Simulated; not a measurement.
**The vacancy V_O in MgO (Fm-3m) at charge +2**

One charge state (+2) of a vacancy in MgO (Fm-3m), run in a cell of 54 host atoms with 1 O taken out.

Method: plane-wave PAW DFT, r2SCAN; relaxation and single points of a defect supercell at fixed charge in a uniform background.

## Step 1: The structure

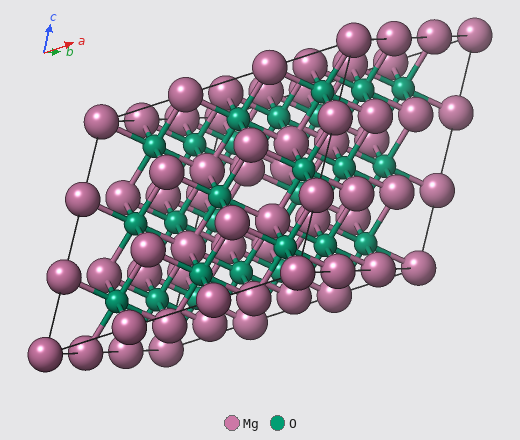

Start, viewed slightly off an axis; magnesium pink, oxygen teal. Bonds to atoms that aren't drawn are left out. Some periodic images of atoms are drawn too.

The cell holds 53 atoms: 27 Mg and 26 O. Its edges and angles: a = 8.792 Å, b = 8.792 Å, c = 8.792 Å, α = 60.0°, β = 60.0°, γ = 60.0°. It derives from MgO (space group Fm-3m). Nearest the centre at fractional (0.500, 0.500, 0.500): Mg34 at 2.07 Å, Mg46 at 2.07 Å, Mg50 at 2.07 Å, Mg28 at 2.07 Å, Mg44 at 2.07 Å, Mg32 at 2.07 Å, O29 at 2.93 Å, O31 at 2.93 Å. The cell carries charge +2.

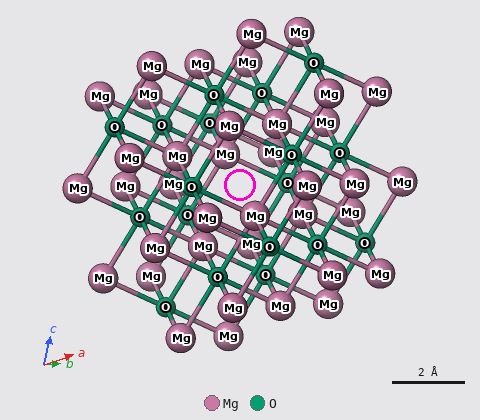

The atoms within 5 Å of the centre. A ring marks the centre wherever it is empty.

Screening for the image-charge correction: ε∞ = 3.24, ε0 = 10.37, from a response run on this crystal (DFPT, PBEsol) at that run's own cell.

The relaxed host is scaled by −1.5 % along all axes; the dielectric constants are those of the unstrained host.

The cell's shortest repeat is 8.8 Å.

## Step 2: Geometry, r2SCAN

Each atom starts 0.05 Å or so off its site in a random direction: a symmetric start keeps its symmetry, and would miss off-centre moves and Jahn–Teller distortions. Forces are taken at one point at (¼, ¼, ¼). The cell holds 2 electrons fewer than the neutral one, with a uniform background that keeps it neutral on the whole.

Contents of qp2.relax/input.yaml:

```yaml
crystal:
  lattice:
    - [0.0, 6.21657427, 6.21657427]
    - [6.21657427, 0.0, 6.21657427]
    - [6.21657427, 6.21657427, 0.0]
  atoms:
    - { symbol: Mg, position: [0.0, 0.0, 0.0] }
    - { symbol: O, position: [0.16666667, 0.16666667, 0.16666667] }
    - { symbol: Mg, position: [0.0, 0.0, 0.33333333] }
    - { symbol: O, position: [0.16666667, 0.16666667, 0.5] }
    - { symbol: Mg, position: [0.0, 0.0, 0.66666667] }
    - { symbol: O, position: [0.16666667, 0.16666667, 0.83333333] }
    - { symbol: Mg, position: [0.0, 0.33333333, 0.0] }
    - { symbol: O, position: [0.16666667, 0.5, 0.16666667] }
    - { symbol: Mg, position: [0.0, 0.33333333, 0.33333333] }
    - { symbol: O, position: [0.16666667, 0.5, 0.5] }
    - { symbol: Mg, position: [0.0, 0.33333333, 0.66666667] }
    - { symbol: O, position: [0.16666667, 0.5, 0.83333333] }
    - { symbol: Mg, position: [0.0, 0.66666667, 0.0] }
    - { symbol: O, position: [0.16666667, 0.83333333, 0.16666667] }
    - { symbol: Mg, position: [0.0, 0.66666667, 0.33333333] }
    - { symbol: O, position: [0.16666667, 0.83333333, 0.5] }
    - { symbol: Mg, position: [0.0, 0.66666667, 0.66666667] }
    - { symbol: O, position: [0.16666667, 0.83333333, 0.83333333] }
    - { symbol: Mg, position: [0.33333333, 0.0, 0.0] }
    - { symbol: O, position: [0.5, 0.16666667, 0.16666667] }
    - { symbol: Mg, position: [0.33333333, 0.0, 0.33333333] }
    - { symbol: O, position: [0.5, 0.16666667, 0.5] }
    - { symbol: Mg, position: [0.33333333, 0.0, 0.66666667] }
    - { symbol: O, position: [0.5, 0.16666667, 0.83333333] }
    - { symbol: Mg, position: [0.33333333, 0.33333333, 0.0] }
    - { symbol: O, position: [0.5, 0.5, 0.16666667] }
    - { symbol: Mg, position: [0.33333333, 0.33333333, 0.33333333] }
    - { symbol: Mg, position: [0.33333333, 0.33333333, 0.66666667] }
    - { symbol: O, position: [0.5, 0.5, 0.83333333] }
    - { symbol: Mg, position: [0.33333333, 0.66666667, 0.0] }
    - { symbol: O, position: [0.5, 0.83333333, 0.16666667] }
    - { symbol: Mg, position: [0.33333333, 0.66666667, 0.33333333] }
    - { symbol: O, position: [0.5, 0.83333333, 0.5] }
    - { symbol: Mg, position: [0.33333333, 0.66666667, 0.66666667] }
    - { symbol: O, position: [0.5, 0.83333333, 0.83333333] }
    - { symbol: Mg, position: [0.66666667, 0.0, 0.0] }
    - { symbol: O, position: [0.83333333, 0.16666667, 0.16666667] }
    - { symbol: Mg, position: [0.66666667, 0.0, 0.33333333] }
    - { symbol: O, position: [0.83333333, 0.16666667, 0.5] }
    - { symbol: Mg, position: [0.66666667, 0.0, 0.66666667] }
    - { symbol: O, position: [0.83333333, 0.16666667, 0.83333333] }
    - { symbol: Mg, position: [0.66666667, 0.33333333, 0.0] }
    - { symbol: O, position: [0.83333333, 0.5, 0.16666667] }
    - { symbol: Mg, position: [0.66666667, 0.33333333, 0.33333333] }
    - { symbol: O, position: [0.83333333, 0.5, 0.5] }
    - { symbol: Mg, position: [0.66666667, 0.33333333, 0.66666667] }
    - { symbol: O, position: [0.83333333, 0.5, 0.83333333] }
    - { symbol: Mg, position: [0.66666667, 0.66666667, 0.0] }
    - { symbol: O, position: [0.83333333, 0.83333333, 0.16666667] }
    - { symbol: Mg, position: [0.66666667, 0.66666667, 0.33333333] }
    - { symbol: O, position: [0.83333333, 0.83333333, 0.5] }
    - { symbol: Mg, position: [0.66666667, 0.66666667, 0.66666667] }
    - { symbol: O, position: [0.83333333, 0.83333333, 0.83333333] }
  host:
    repeats: [3, 3, 3]
    atoms:
      - { symbol: Mg, position: [0.0, 0.0, 0.0] }
      - { symbol: O, position: [0.5, 0.5, 0.5] }
total_charge: 2
basis:
  ecutwfc: 500
  xc_grid: 2
hamiltonian:
  xc: r2scan
  pseudopotentials: { kind: paw, paw: { folder: soft_1 } }
kpoints:
  mp_grid: { grid: [1, 1, 1], shift: [0.25, 0.25, 0.25] }
scf:
  occupations: { method: fixed }
  max_iter: 60
output:
  forces: true
  charged_corrections:
    epsilon: 3.24
    static_epsilon: 10.37
    defect_position: [0.5, 0.5, 0.5]
relax:
  f_tol: 0.02
  max_steps: 80
  random_displacement: { amplitude: 0.05, seed: 1421 }
checkpoint:
  write: "../qp2.relax.run"
  compress: false
  write_wavefunctions: true
  write_every: 100000
```

Run with:

```bash
> dft run input.yaml --threads 4 --pin off --max-ram 7536MiB --backend cpu --events-out ev --progress --plain --runs-dir out
```

Numbers of over 12 decimals in the logs are rounded to 6 here.

Log:

```text
[... repeated set-up lines and file paths are left out, and long positions are rounded to six places ...]
Engine: dft, x86_64-unknown-linux-gnu
Pseudopotentials: kind: paw
Pseudopotential: Mg, paw, valence charge 10, recommended cutoff 500 eV (meta_gga), soft_1/Mg.paw
Pseudopotential: O, paw, valence charge 6, recommended cutoff 500 eV (meta_gga), soft_1/O.paw
Functional definition: r2SCAN
  parameter k0 = 0.174
  parameter k1 = 0.065
  parameter a1 = 4.9479
  exchange = r2scan_x(k0 = k0, k1 = k1, a1 = a1)
  correlation = r2scan_c
Crystal: 53 atoms, lattice volume = 480.489 Å³
Basis set: ecut = 500 eV, 12051 PW (Γ), exchange–correlation on 144×144×144 points (8 copies of the dense FFT grid, shifted against one another)
Bands: 265, of which v1, the nominal top of the filled ones, is band 212 counted from 1 (211 counted from 0)
Symmetry: 1 space group operations
k-points: 1
Non-local potential: Mg, projectors of the file, l = 0: 3, l = 1: 2, l = 2: 1
Non-local potential: O, projectors of the file, l = 0: 2, l = 1: 2, l = 2: 1
PAW form: soft (Blöchl's): semilocal exchange-correlation on the pseudo side does not see the compensation charge
PAW frozen core: Mg, regenerated for the run's functional (the file was generated under x = pbe(κ = 0.804, μ = 0.219515), c = pbe(β = 0.066725))
PAW frozen core: O, regenerated for the run's functional (the file was generated under x = pbe(κ = 0.804, μ = 0.219515), c = pbe(β = 0.066725))
PAW one-centre angular grid: Mg, 302 points (default); XC on 224 Gauss nodes
PAW one-centre angular grid: O, 302 points (default); XC on 160 Gauss nodes
Initial density: superposition of atomic densities (chi_scale 0.1, normalization cell, long waves kept (reshape's long-wave potential 0.31 eV rms))
Initial wavefunctions: pseudopotential atomic-orbital guess
Functional: x = r2scan, c = r2scan; τ floored in thin density (d = 2e-4 eV/Å³)
SCF iter   1: F=—  HF=-66889.512472 eV  |F-HF|=—  |Δ(HF+E_count)|=         —  Δρ=9.17e-2  dr2=2.39e1  dr2_τ=2.10e0  ethr=3.10e-3  ⟨swp⟩=5.0  Hψ=763  notcnv=0  defer=51
preconditioner: auto → Resta (q_TF=auto, 2.672 Å⁻¹)  ε∞=3.0  [insulator: Δε(μ)=1.586 eV  Ē_g=17.305 eV  n_scr=168 (ndim 8)  ℏωp=24.4 eV  f_vac=0.000  ε∞_Penn≈3.0]
SCF iter   2: F=—  HF=-66894.276032 eV  |F-HF|=—  |Δ(HF+E_count)|=    4.76e0  Δρ=4.58e-2  dr2=6.62e0  dr2_τ=2.89e-1  ethr=3.10e-3  ⟨swp⟩=2.0  Hψ=473  notcnv=0  defer=50
SCF iter   3: F=—  HF=-66898.000476 eV  |F-HF|=—  |Δ(HF+E_count)|=    3.72e0  Δρ=8.87e-3  dr2=2.75e-1  dr2_τ=1.83e-2  ethr=1.56e-3  ⟨swp⟩=3.0  Hψ=409  notcnv=0  defer=51
SCF iter   4: F=—  HF=-66898.225305 eV  |F-HF|=—  |Δ(HF+E_count)|=   2.25e-1  Δρ=2.65e-3  dr2=3.02e-2  dr2_τ=2.66e-3  ethr=6.48e-5  ⟨swp⟩=3.0  Hψ=364  notcnv=0  defer=51
SCF iter   5: F=—  HF=-66898.224347 eV  |F-HF|=—  |Δ(HF+E_count)|=   9.57e-4  Δρ=9.22e-4  dr2=2.29e-3  dr2_τ=2.80e-4  ethr=7.13e-6  ⟨swp⟩=3.0  Hψ=325  notcnv=0  defer=51
SCF iter   6: F=—  HF=-66898.227056 eV  |F-HF|=—  |Δ(HF+E_count)|=   2.71e-3  Δρ=2.94e-4  dr2=2.99e-4  dr2_τ=3.23e-5  ethr=5.40e-7  ⟨swp⟩=2.0  Hψ=323  notcnv=0  defer=51
SCF iter   7: F=—  HF=-66898.227195 eV  |F-HF|=—  |Δ(HF+E_count)|=   1.39e-4  Δρ=1.26e-4  dr2=5.92e-5  dr2_τ=7.39e-6  ethr=7.06e-8  ⟨swp⟩=2.0  Hψ=346  notcnv=0  defer=51
SCF iter   8: F=-66898.227196 eV  HF=-66898.227195 eV  |F-HF|=1.38e-6  |Δ(HF+E_count)|=   2.91e-7  Δρ=2.90e-5  dr2=6.76e-6  dr2_τ=2.13e-7  ethr=2.36e-9  ⟨swp⟩=3.0  Hψ=805  notcnv=0
SCF 1 converged in 8 iterations: F = -66898.227196 eV  dr2 = 6.76e-6
  greatest PAW one-centre occupation: 1.000 electrons in one spin orbital (limit 2), on the Mg atom at site 24 (counted from 0), in its partial waves of l = 0
relax step   1: F+E_penalty+E_count = -66898.22719618 eV  Δ(F+E_penalty+E_count) = +0.000e0 eV  max|allowed force component| = 3.621e0 eV/Å  Δτ_max = 0.0000 Å  (8 SCF iters, dr2 threshold 1.00e-5 eV, accepted)
[... the SCF cycles and remarks between the steps are left out from here to the last step ...]
relax step   2: F+E_penalty+E_count = -66900.94141535 eV  Δ(F+E_penalty+E_count) = -2.714e0 eV  max|allowed force component| = 1.051e0 eV/Å  Δτ_max = 0.1664 Å  (6 SCF iters, dr2 threshold 1.00e-4 eV, accepted)
relax step   3: F+E_penalty+E_count = -66901.44123671 eV  Δ(F+E_penalty+E_count) = -4.998e-1 eV  max|allowed force component| = 2.216e-1 eV/Å  Δτ_max = 0.0814 Å  (6 SCF iters, dr2 threshold 6.90e-5 eV, accepted)
relax step   4: F+E_penalty+E_count = -66901.46323856 eV  Δ(F+E_penalty+E_count) = -2.200e-2 eV  max|allowed force component| = 2.154e-2 eV/Å  Δτ_max = 0.0145 Å  (5 SCF iters, dr2 threshold 3.07e-6 eV, accepted)
SCF iter   1: F=—  HF=-66901.462825 eV  |F-HF|=—  |Δ(HF+E_count)|=         —  Δρ=1.67e-4  dr2=6.63e-5  dr2_τ=3.35e-4  ethr=1.02e-7  ⟨swp⟩=4.0  Hψ=549  notcnv=0  defer=51
SCF iter   2: F=—  HF=-66901.463383 eV  |F-HF|=—  |Δ(HF+E_count)|=   5.58e-4  Δρ=9.08e-5  dr2=1.99e-5  dr2_τ=1.61e-6  ethr=1.56e-8  ⟨swp⟩=2.0  Hψ=366  notcnv=0  defer=48
SCF iter   3: F=—  HF=-66901.463391 eV  |F-HF|=—  |Δ(HF+E_count)|=   8.09e-6  Δρ=1.40e-5  dr2=4.84e-7  dr2_τ=1.15e-7  ethr=4.68e-9  ⟨swp⟩=2.0  Hψ=429  notcnv=0  defer=48
SCF iter   4: F=-66901.463391 eV  HF=-66901.463391 eV  |F-HF|=3.41e-8  |Δ(HF+E_count)|=   1.83e-7  Δρ=5.68e-6  dr2=6.99e-8  dr2_τ=8.29e-9  ethr=2.36e-11  ⟨swp⟩=4.0  Hψ=806  notcnv=0
SCF 5 converged in 4 iterations: F = -66901.463391 eV  dr2 = 6.99e-8
relax step   5: F+E_penalty+E_count = -66901.46339090 eV  Δ(F+E_penalty+E_count) = -1.523e-4 eV  max|allowed force component| = 3.942e-3 eV/Å  Δτ_max = 0.0011 Å  (4 SCF iters, accepted)
NSCF: frozen V_eff on 1 k-points
the band table was solved once a step of the walk had ended and its energy, with any forces and stress, was formed, with the checks that follow a solve (1114 applications of the Hamiltonian). They found nothing against the state; [...]
iter 1 solved again at ethr=1.66e-11 eV; its pass at ethr=3.10e-3 eV (dr2=7.02e-8 eV) is discarded
SCF iter   1: F=—  HF=-66901.463391 eV  |F-HF|=—  |Δ(HF+E_count)|=         —  Δρ=5.68e-6  dr2=6.98e-8  dr2_τ=8.29e-9  ethr=1.66e-11  ⟨swp⟩=1.0  Hψ=736  notcnv=0
SCF iter   2: F=-66901.463391 eV  HF=-66901.463391 eV  |F-HF|=1.37e-8  |Δ(HF+E_count)|=   3.13e-8  Δρ=3.04e-6  dr2=2.08e-8  dr2_τ=1.35e-9  ethr=1.65e-11  ⟨swp⟩=3.0  Hψ=594  notcnv=0
SCF 6 converged in 2 iterations: F = -66901.463391 eV  dr2 = 2.08e-8
NSCF: frozen V_eff on 1 k-points
the band table was solved once a step of the walk had ended and its energy, with any forces and stress, was formed, with the checks that follow a solve (779 applications of the Hamiltonian). They found nothing against the state; [...]
SCF converged after 2 iterations
Free energy (F): -66901.463391 eV
Harris-Foulkes:  -66901.463391 eV  (|F-HF|=1.37e-8)
Internal energy: -66901.463391 eV  (E = F + TS)
E sigma→0 (E₀):  -66901.463391 eV
Fermi energy:    8.069268 eV
--- Per-component energies (eV) ---
  E_band       = -8232.313822
  E_kinetic    = 6442.312617
  E_local      = -45731.981019  (includes V_loc(G=0)·N_el)
  E_nonlocal   = 6607.800640
  E_hartree    = 15333.022904
  E_xc         = -2586.012479
  E_vxc        = -3724.037751  (∫ρ·V_xc dr)
  E_paw        = -12500.090511  (= ΣΔE_a)
  E_vpaw       = -2729.244550  (= ΣTr[D̂ρ^β])
  E_aug_tail   = 0.006500  (compensation charges beyond the density's cutoff)
  E_vtau       = 236.781125  (kinetic-family band-sum trace: ∫τ·v_τ [+ j·A + Jᵃ·Aᵃ] dr)
  E_ewald      = -34464.983955
  E_core_change = -1.538087  (= ΣΔE_core)
  E_smearing   = -0.000000  (= −TS)
  E_closure    = -0.000000  (closes the sum)
  E_deformation_potential = 37.966728  (in the stress; not in F)
  Σ components = -66901.463391   (vs F -66901.463391, Δ=0.00e0)
--- Forces (eV/Å), atoms counted from 1 ---
  atom   1  Mg    -0.00014557     0.00040242    -0.00032293
  atom   2  O     -0.00054096    -0.00057557    -0.00060633
  [... 13 atoms left out ...]
  atom  16  O      0.00129290    -0.00089058     0.00034839
  [... 5 atoms left out ...]
  atom  22  O     -0.00065536     0.00088522    -0.00078004
  [... 3 atoms left out ...]
  atom  26  O     -0.00120064    -0.00067652     0.00114182
  [... 1 atom left out ...]
  atom  28  Mg    -0.00017569    -0.00012365     0.00088436
  [... 3 atoms left out ...]
  atom  32  Mg    -0.00056203     0.00080715    -0.00074931
  [... 1 atom left out ...]
  atom  34  Mg    -0.00067339     0.00111125     0.00002778
  [... 9 atoms left out ...]
  atom  44  Mg     0.00116889     0.00022284    -0.00000246
  atom  45  O     -0.00121861     0.00136682     0.00127993
  atom  46  Mg     0.00067364    -0.00072273     0.00080108
  [... 3 atoms left out ...]
  atom  50  Mg     0.00027839     0.00104931    -0.00096545
  [... 3 atoms left out ...]
  max |Σ_I F_I| component: 7.84e-3 eV/Å
--- Charged-cell corrections in eV (Makov–Payne, q = +2.000 e, ε = 10.370) ---
  F (periodic)     = -66901.463391  (uncorrected; the corrections below are reported, never added to it)
  E_corr1          = +1.024114  (monopole, q²α_M/2εL)
  F Makov-Payne    = -66900.439277  (F + E_corr1; no measured alignment; for a localised charge, not one spread in a band: unchecked)
  no potential alignment in this run, which stands beside a crystal: run the host's input off dft write-host-input, and read the two finished runs by dft place-levels (neither reads a slab, a wire or a sheet, whose cell leaves a vacuum)
--- Band table (eV) ---
  k-point 0: bands = ["-66.8208", "-66.8196", "-66.8195", "-66.8195", [... 257 left out ...] "22.0165", "22.0165", "22.1782", "22.1783"]
--- Relaxed structure (5 steps of the walk, 5 accepted, 0 SCFs on fresh bases) ---
  F+E_penalty+E_count = -66901.46339090 eV   max|allowed force component| = 3.942e-3 eV/Å
  atoms:
    - { symbol: Mg, position: [0.000485, 0.000119, 0.000294] }
    - { symbol: O, position: [0.166880, 0.166507, 0.166692] }
    [... 13 atoms left out ...]
    - { symbol: O, position: [0.173646, 0.826958, 0.500287] }
    [... 5 atoms left out ...]
    - { symbol: O, position: [0.500447, 0.173464, 0.500261] }
    [... 3 atoms left out ...]
    - { symbol: O, position: [0.500440, 0.500081, 0.173656] }
    [... 1 atom left out ...]
    - { symbol: Mg, position: [0.319977, 0.319613, 0.680825] }
    [... 3 atoms left out ...]
    - { symbol: Mg, position: [0.319977, 0.680649, 0.319792] }
    [... 1 atom left out ...]
    - { symbol: Mg, position: [0.319953, 0.680614, 0.680785] }
    [... 9 atoms left out ...]
    - { symbol: Mg, position: [0.681008, 0.319611, 0.319792] }
    - { symbol: O, position: [0.827105, 0.500160, 0.500342] }
    - { symbol: Mg, position: [0.680972, 0.319587, 0.680789] }
    [... 3 atoms left out ...]
    - { symbol: Mg, position: [0.680972, 0.680615, 0.319764] }
    [... 3 atoms left out ...]
```

It took 32 s on 4 threads of Intel Xeon Platinum 8488C (Sapphire Rapids), shared host; peak memory 1.5 GiB; 1.9 min of CPU time.

Relaxation path:

| step | energy less that of the first step (eV) | largest force component (eV/Å) |
| --- | --- | --- |
| 1 | 0.0000 | 3.6215 |
| 2 | -2.7142 | 1.0507 |
| 3 | -3.2140 | 0.2216 |
| 4 | -3.2360 | 0.0215 |
| 5 | -3.2362 | 0.0039 |

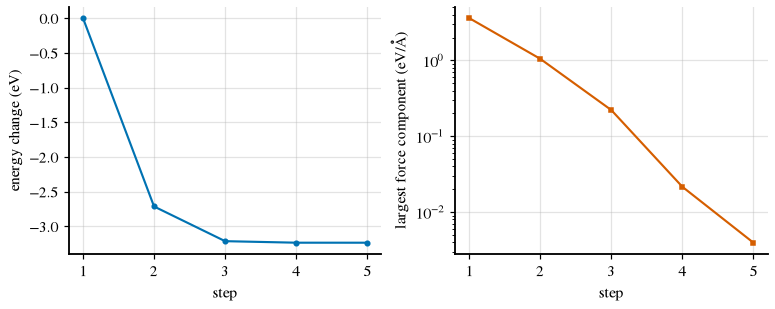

Energy and largest force along the relaxation.

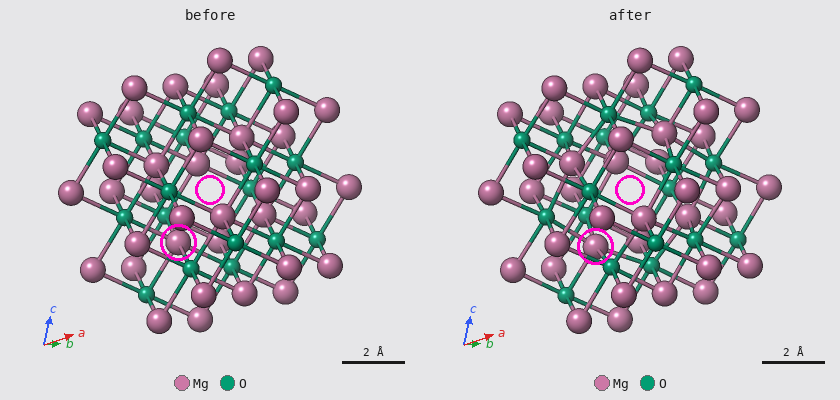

Before and after: the atoms that start within 5 Å of the centre. Mg32, which moves most, is ringed if it is among them. A ring with no atom in it marks the empty centre.

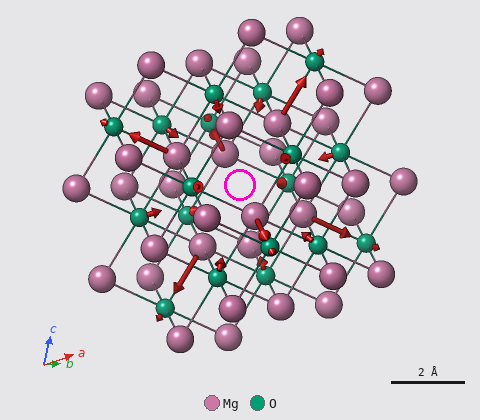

Displacements in the relaxation from the typed sites near the centre, exaggerated, the mean shift taken out; the longest in the cell stands for 0.17 Å. A ring marks the centre wherever it is empty.

The atoms that moved most (Å, from the sites as typed, ahead of the random displacement, the mean shift of all atoms taken out):

| atom | dx | dy | dz | length |
| --- | --- | --- | --- | --- |
| Mg32 | 0.000 | -0.172 | 0.000 | 0.172 |
| Mg28 | 0.000 | 0.000 | -0.172 | 0.172 |
| Mg44 | -0.172 | 0.000 | 0.000 | 0.172 |
| Mg50 | 0.000 | 0.000 | 0.172 | 0.172 |
| Mg34 | 0.172 | 0.000 | 0.000 | 0.172 |
| Mg46 | 0.000 | 0.172 | 0.000 | 0.172 |
| O29 | -0.041 | -0.042 | 0.001 | 0.059 |
| O33 | -0.041 | 0.001 | -0.041 | 0.059 |

The largest force component ends at 0.0039 eV/Å, within the tolerance of 0.02 eV/Å. The energy fell by 3.24 eV, counted from the randomly displaced start.

Neighbours of the ideal centre at the end:

| atom | distance (Å) |
| --- | --- |
| Mg32 | 2.239 |
| Mg28 | 2.241 |
| Mg44 | 2.242 |
| Mg34 | 2.247 |
| Mg50 | 2.248 |
| Mg46 | 2.249 |
| O10 | 2.866 |
| O26 | 2.867 |
| O22 | 2.868 |
| O16 | 2.872 |
| O12 | 2.873 |
| O31 | 2.873 |
| O43 | 2.874 |
| O24 | 2.874 |
| O39 | 2.875 |
| O33 | 2.876 |

[end of part 1 of 2]

[Logs are printed without paths, hosts, clocks, repeated set-up lines and the standing remarks that a program may print on its own settings, such as how far it seeks lower states.]

[Hosts, paths, dates, database ids (printed as entryN), source tags and the programs' standing remarks are cut or masked in the printed files.]

[A defect's name tells the site on which it was built; relaxed atoms can leave that site.]

[For some hosts the program warned that the k-mesh of the response run may be too coarse for force constants and the static dielectric constant; such warnings are not shown here.]
